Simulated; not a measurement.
## Single-point calculation of Mo (part 1 of 2)

Mo (slab, 20 atoms in the cell), computed with DFT PBE+D3(BJ), scalar-relativistic, plane waves, PAW, no spin polarisation.

The structure derives from an entry of the Crystallography Open Database. It belongs to a series of runs on one base structure; here: the slab at its places in the relaxed adsorbed structure. Figures and captions count atoms from 1; the log counts them from 0 in places.

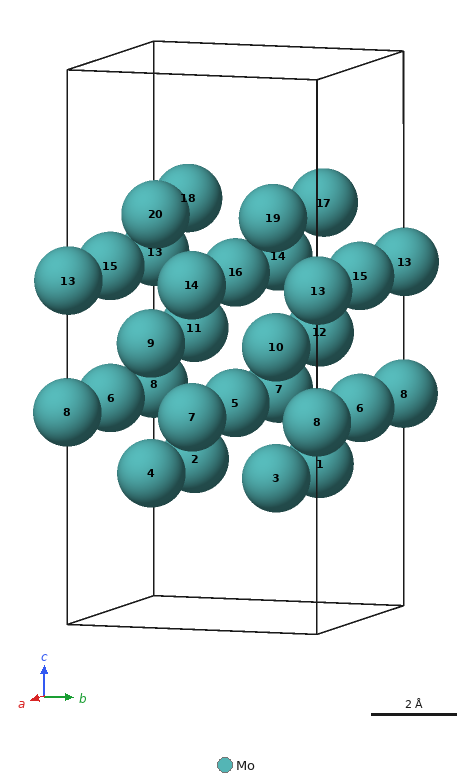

**Figure 1.** The input geometry (spheres-only view of the cell of the calculation, with the vacuum cut short, seen slightly off an axis; atoms are numbered from 1 in the order of the input). An atom can appear more than once, as a periodic image.

**Input file**
```yaml
crystal:
  lattice:
    - [6.2604336858, 0.0, 0.0]
    - [0.0, 6.2604336858, 0.0]
    - [0.0, 0.0, 24.4670336858]
  atoms:
    - { symbol: Mo, position: [0.25, 0.75, 0.326970572] }
    - { symbol: Mo, position: [0.25, 0.25, 0.326970572] }
    - { symbol: Mo, position: [0.75, 0.75, 0.326970572] }
    - { symbol: Mo, position: [0.75, 0.25, 0.326970572] }
    - { symbol: Mo, position: [0.5, 0.5, 0.3909386215] }
    - { symbol: Mo, position: [0.5, 0.0, 0.3909386215] }
    - { symbol: Mo, position: [0.0, 0.5, 0.3909386215] }
    - { symbol: Mo, position: [0.0, 0.0, 0.3909386215] }
    - { symbol: Mo, position: [0.7513275415, 0.2487583818, 0.4535404764] }
    - { symbol: Mo, position: [0.7517588504, 0.7505057516, 0.4546977286] }
    - { symbol: Mo, position: [0.2492971967, 0.2481998133, 0.4546915566] }
    - { symbol: Mo, position: [0.2494536326, 0.7506286415, 0.4551702851] }
    - { symbol: Mo, position: [-0.0034530412, 0.003301474, 0.5193033867] }
    - { symbol: Mo, position: [0.0003521363, 0.4986487072, 0.519705597] }
    - { symbol: Mo, position: [0.5016214198, -0.0003232023, 0.5197021554] }
    - { symbol: Mo, position: [0.4991325277, 0.5005895708, 0.5181289678] }
    - { symbol: Mo, position: [0.2376252218, 0.7628801652, 0.581487269] }
    - { symbol: Mo, position: [0.2524483546, 0.2243501436, 0.5810565454] }
    - { symbol: Mo, position: [0.7751857606, 0.7459327844, 0.581160834] }
    - { symbol: Mo, position: [0.7381476466, 0.2625055452, 0.5790513378] }
basis:
  ecutwfc: 420
kpoints:
  mp_grid: { grid: [3, 3, 1] }
hamiltonian:
  xc: pbe
  dispersion: d3bj
scf:
  occupations: { method: gaussian, width: 0.1 }
output:
  forces: true
  eigenvalues: true
  write_density: true
  volumetric_format: npy
efield:
  axis: 3
  dipole_correction: true
  ramp_width: 0.04
```

Launched with:
```bash
dft run input.yaml --threads 4 --pin off --max-ram 10240MiB --backend cpu --events-out ev --progress --plain --runs-dir out
```

**The program's output**
```
Engine: dft, x86_64-unknown-linux-gnu
Pseudopotentials: kind: paw
Pseudopotential: Mo, paw, valence charge 14, recommended cutoff 420 eV (normal), Mo.paw
Functional definition: PBE
  parameter kappa = 0.804
  parameter beta = 0.06672455060314922
  exchange = pbe_x(kappa = kappa, mu = beta*pi^2/3)
  correlation = pbe_c(beta = beta)
Crystal: 20 atoms, lattice volume = 958.937 Å³
Basis set: ecut = 420 eV, 18845 PW (Γ), exchange–correlation on 90×90×360 points (8 copies of the dense FFT grid, shifted against one another)
Bands: 168, of which v1, the nominal top of the filled ones, is band 140 counted from 1 (139 counted from 0)
Symmetry: 1 space group operations
Space group: P1 (ITA 1), of the structure as read, at distance tolerance 9.9e-5 Å
k-points: 5 of 9 (time reversal used)
Non-local potential: Mo, projectors of the file, l = 0: 3, l = 1: 2, l = 2: 2, l = 3: 1
PAW form: soft (Blöchl's): semilocal exchange-correlation on the pseudo side does not see the compensation charge
PAW one-centre angular grid: Mo, 590 points (default); XC on 64 Gauss nodes
Initial density: superposition of atomic densities (neutral atoms: chi_scale 0, normalization atom), corrected by the library's trained network
Initial wavefunctions: pseudopotential atomic-orbital guess
Functional: x = pbe(κ = 0.804, μ = 0.2195149727645171), c = pbe(β = 0.06672455060314922)
SCF iter   1: F=—  HF=-99113.766344 eV  |F-HF|=—  |Δ(HF+E_count)|=         —  Δρ=7.86e-3  dr2=2.12e0  ethr=1.77e-3  p=0.014 e·Å  D=2.68e-3 V/Å  ΔV_dip=-0.07 eV  dr2_dipole=4.79e-4  V_vac-E_F(+/−)=3.89/3.96 eV  ⟨swp⟩=10.0  Hψ=4245  notcnv=0
efield: sawtooth ramp at fractional position 0.9342 (placed from the atoms, in the widest stretch of the axis that holds none; the zero of the levels goes with the place), width 0.0400; the density the first Hamiltonian is built on has a dipole p = 0.014 e·Å; the dipole correction subtracts the counter field D = 2.68e-3 V/Å, which shifts the + side's vacuum level by -0.07 eV against the − side's; the planar-averaged density in the ramp window peaks in size at 5.2e-6 e/Å³
preconditioner: auto → LDOS  [metal: Δε(μ)=0.036 eV  Ē_g=3.593 eV  σ=0.100 eV  W_gap=0.20  n_scr=156 (ndim 8)  ℏωp=13.1 eV  f_vac=0.590  D(μ)=28.17/eV (n_scr^D=220)  β→1.0]
SCF iter   2: F=—  HF=-99113.642212 eV  |F-HF|=—  |Δ(HF+E_count)|=   1.24e-1  Δρ=3.68e-3  dr2=2.51e-1  ethr=7.58e-4  p=0.002 e·Å  D=3.59e-4 V/Å  ΔV_dip=-0.01 eV  dr2_dipole=8.95e-3  V_vac-E_F(+/−)=3.91/3.91 eV  ⟨swp⟩=2.0  Hψ=1163  notcnv=0  defer=71
SCF iter   3: F=—  HF=-99113.620959 eV  |F-HF|=—  |Δ(HF+E_count)|=   2.13e-2  Δρ=1.15e-3  dr2=3.58e-2  ethr=8.96e-5  p=0.002 e·Å  D=4.07e-4 V/Å  ΔV_dip=-0.01 eV  dr2_dipole=2.39e-3  V_vac-E_F(+/−)=3.93/3.94 eV  ⟨swp⟩=2.0  Hψ=1100  notcnv=0  defer=71
SCF iter   4: F=—  HF=-99113.618997 eV  |F-HF|=—  |Δ(HF+E_count)|=   1.96e-3  Δρ=3.56e-4  dr2=4.90e-3  ethr=1.28e-5  p=-0.000 e·Å  D=-8.94e-5 V/Å  ΔV_dip=0.00 eV  dr2_dipole=1.59e-4  V_vac-E_F(+/−)=3.95/3.95 eV  ⟨swp⟩=2.2  Hψ=1067  notcnv=0  defer=71
SCF iter   5: F=—  HF=-99113.618689 eV  |F-HF|=—  |Δ(HF+E_count)|=   3.08e-4  Δρ=1.07e-4  dr2=4.96e-4  ethr=1.75e-6  p=-0.002 e·Å  D=-3.74e-4 V/Å  ΔV_dip=0.01 eV  dr2_dipole=1.33e-4  V_vac-E_F(+/−)=3.97/3.96 eV  ⟨swp⟩=2.0  Hψ=1069  notcnv=0  defer=71
SCF iter   6: F=—  HF=-99113.618668 eV  |F-HF|=—  |Δ(HF+E_count)|=   2.09e-5  Δρ=4.29e-5  dr2=5.67e-5  ethr=1.77e-7  p=-0.003 e·Å  D=-6.23e-4 V/Å  ΔV_dip=0.02 eV  dr2_dipole=7.57e-6  V_vac-E_F(+/−)=3.98/3.96 eV  ⟨swp⟩=2.2  Hψ=1067  notcnv=0  defer=71
SCF iter   7: F=—  HF=-99113.619039 eV  |F-HF|=—  |Δ(HF+E_count)|=   3.71e-4  Δρ=1.73e-5  dr2=1.27e-5  ethr=2.02e-8  p=-0.004 e·Å  D=-7.97e-4 V/Å  ΔV_dip=0.02 eV  dr2_dipole=1.56e-7  V_vac-E_F(+/−)=3.99/3.97 eV  ⟨swp⟩=2.4  Hψ=1247  notcnv=0  defer=30
SCF iter   8: F=—  HF=-99113.619040 eV  |F-HF|=—  |Δ(HF+E_count)|=   1.69e-6  Δρ=6.26e-6  dr2=1.74e-6  ethr=4.55e-9  p=-0.005 e·Å  D=-9.14e-4 V/Å  ΔV_dip=0.02 eV  dr2_dipole=8.22e-8  V_vac-E_F(+/−)=3.99/3.97 eV  ⟨swp⟩=2.2  Hψ=1063  notcnv=0  defer=30
SCF iter   9: F=—  HF=-99113.619041 eV  |F-HF|=—  |Δ(HF+E_count)|=   4.62e-7  Δρ=2.94e-6  dr2=5.87e-7  ethr=6.22e-10  p=-0.005 e·Å  D=-9.68e-4 V/Å  ΔV_dip=0.02 eV  dr2_dipole=1.14e-7  V_vac-E_F(+/−)=3.99/3.97 eV  ⟨swp⟩=2.0  Hψ=1055  notcnv=0  defer=30
SCF iter  10: F=-99113.619041 eV  HF=-99113.619041 eV  |F-HF|=1.82e-9  |Δ(HF+E_count)|=   2.60e-8  Δρ=1.36e-6  dr2=6.20e-8  ethr=3.57e-11  p=-0.005 e·Å  D=-9.88e-4 V/Å  ΔV_dip=0.02 eV  dr2_dipole=3.55e-9  V_vac-E_F(+/−)=3.99/3.97 eV  ⟨swp⟩=14.6  Hψ=4342  notcnv=0
SCF 1 converged in 10 iterations: F = -99113.619041 eV  dr2 = 6.20e-8
  greatest PAW one-centre occupation: 0.998 electrons in one spin orbital (limit 2), on the Mo atom at site 19 (counted from 0), in its partial waves of l = 0
```

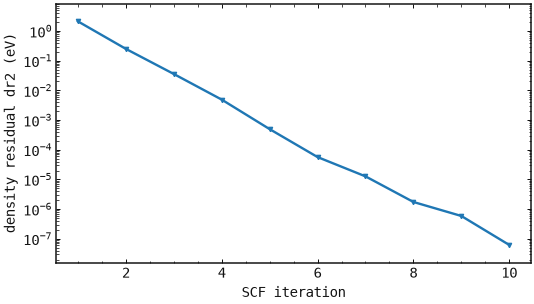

**Figure 2.** Convergence of the self-consistent field: density residual dr2 against the SCF iteration. The residual falls at every step.

```
SCF converged after 10 iterations
Free energy (F): -99113.619041 eV
Harris-Foulkes:  -99113.619041 eV  (|F-HF|=1.82e-9)
Internal energy: -99113.476100 eV  (E = F + TS)
E sigma→0 (E₀):  -99113.547570 eV
Entropy (-TS):   -0.142941 eV (-7.147 meV/atom)
Fermi energy:    4.281335 eV
Dipole field:    D = -0.000951 V/Å  (p = -0.005042 e·Å, saw-weighted, corrected)
Work function:   Φ+ = 3.9924 eV   Φ− = 3.9691 eV
Levels:          The Fermi level and band energies are counted from a zero that moves with the ramp; work functions are not
--- Per-component energies (eV) ---
  E_band       = -5751.093074
  E_kinetic    = 8797.808867
  E_local      = -361190.532806  (includes V_loc(G=0)·N_el)
  E_nonlocal   = 2872.897458
  E_hartree    = 175603.179746
  E_xc         = -3649.820218
  E_vxc        = -4552.866640  (∫ρ·V_xc dr)
  E_paw        = -64029.412459  (= ΣΔE_a)
  E_vpaw       = -2884.826614  (= ΣTr[D̂ρ^β])
  E_aug_tail   = 0.000874  (compensation charges beyond the density's cutoff)
  E_efield     = 0.000002  (sawtooth field / dipole correction)
  E_vefield    = 0.001554  (∫n·V_field dr)
  E_ewald      = 142492.498724
  E_disp       = -10.096288  (pairwise vdW)
  E_smearing   = -0.142941  (= −TS)
  E_closure    = -0.000000  (closes the sum)
  Σ components = -99113.619041   (vs F -99113.619041, Δ=0.00e0)
--- Forces (eV/Å), atoms counted from 1 ---
  atom   1  Mo     0.02524298    -0.02704835     1.07820289
  atom   2  Mo    -0.03699687    -0.00599504     1.05491249
  atom   3  Mo     0.00909187     0.03666348     1.05297323
  atom   4  Mo     0.03167197    -0.03454654     1.03474969
  atom   5  Mo    -0.07612410     0.07221891    -1.08825051
  atom   6  Mo     0.04508542    -0.07494829    -1.07643603
  atom   7  Mo     0.07793032    -0.04039326    -1.07961112
  atom   8  Mo    -0.02224579     0.01879286    -1.16466340
  atom   9  Mo    -0.20179709     0.19031277     0.18668015
  atom  10  Mo    -0.16065054    -0.16142851    -0.04999811
  atom  11  Mo     0.17905686     0.15711361    -0.05156991
  atom  12  Mo     0.03421379    -0.03992139    -0.10422419
  atom  13  Mo     0.24700902    -0.24885196     0.61674701
  atom  14  Mo    -0.02617036     0.11178916     0.60716771
  atom  15  Mo    -0.13042994     0.01666351     0.61459038
  atom  16  Mo     0.05811100    -0.03875510     1.08989408
  atom  17  Mo    -0.40059662     0.43285954    -0.80268270
  atom  18  Mo     0.31581931    -0.46308572    -0.70392920
  atom  19  Mo     0.44868697    -0.34600071    -0.72365477
  atom  20  Mo    -0.41691002     0.44456314    -0.49106672
  max |Σ_I F_I| component: 1.69e-4 eV/Å
--- Band table (eV; the first three rows and the last of 5) ---
  k-point 0: bands = ["-56.9848", "-56.8447", "-56.8377", "-56.8178", "-56.7764", "-56.6871", "-56.6849", "-56.6745", "-56.6636", "-56.6629", "-56.6538", "-56.6394", "-56.5469", "-56.5448", "-56.5421", "-56.5309", "-56.5212", "-56.5039", "-56.4838", "-56.4596", "-31.6205", "-31.6144", "-31.6056", "-31.5916", "-31.5651", "-31.5556", "-31.2801", "-31.2683", "-31.2549", "-31.2233", "-31.2176", "-31.1712", "-31.1604", "-31.1182", "-31.1136", "-31.0486", "-30.9942", "-30.9135", "-30.9069", "-30.8851",
      "-30.8754", "-30.8687", "-30.8490", "-30.8399", "-30.8084", "-30.8042", "-30.8027", "-30.7239", "-30.7215", "-30.6937", "-30.6908", "-30.6730", "-30.6609", "-30.6556", "-30.6444", "-30.6424", "-30.5851", "-30.5844", "-30.5538", "-30.4520", "-30.4501", "-30.4500", "-30.4345", "-30.4243", "-30.4145", "-30.4103", "-30.4026", "-30.3399", "-30.3379", "-30.3095", "-30.2937", "-30.2870", "-30.2749", "-30.2714", "-30.2444", "-30.2255", "-30.2080", "-30.2057", "-30.1838", "-30.1829",
      "-2.3313", "-0.9270", "-0.7603", "-0.7544", "-0.7335", "-0.6998", "-0.6753", "-0.6727", "-0.5251", "-0.4463", "0.1689", "0.1996", "0.2568", "0.5869", "0.6705", "0.7967", "0.8076", "0.8435", "0.8831", "0.8854", "1.2183", "1.2320", "1.2407", "1.2425", "1.2539", "1.3061", "1.3219", "1.3615", "1.3625", "1.8778", "1.8834", "1.9543", "1.9659", "2.0065", "2.0222", "2.1948", "2.2047", "2.4750", "2.4996", "2.7727",
      "2.7835", "2.9450", "2.9722", "3.1927", "3.2375", "3.2657", "3.3525", "3.3617", "3.3967", "3.4128", "3.6093", "3.6579", "3.8618", "3.9959", "4.0124", "4.1162", "4.1347", "4.1414", "4.1507", "4.1620", "4.2010", "4.2039", "4.3244", "4.3719", "4.8492", "4.8524", "5.2764", "5.3049", "5.3956", "5.4087", "5.4513", "5.4948", "5.5772", "5.6173", "5.6530", "5.6644", "5.7700", "5.8476", "5.9508", "5.9627",
      "6.0989", "6.1180", "6.1531", "6.1907", "6.2750", "6.3484", "6.3648", "6.6267"]
```

The PBE+D3(BJ) single point behind this (20 atoms in its input) needed 13 s of wall time on 4 threads of Intel Xeon 6975P-C (Granite Rapids), with a peak memory of 3 GiB. The host was shared with other jobs. The program was a development build.
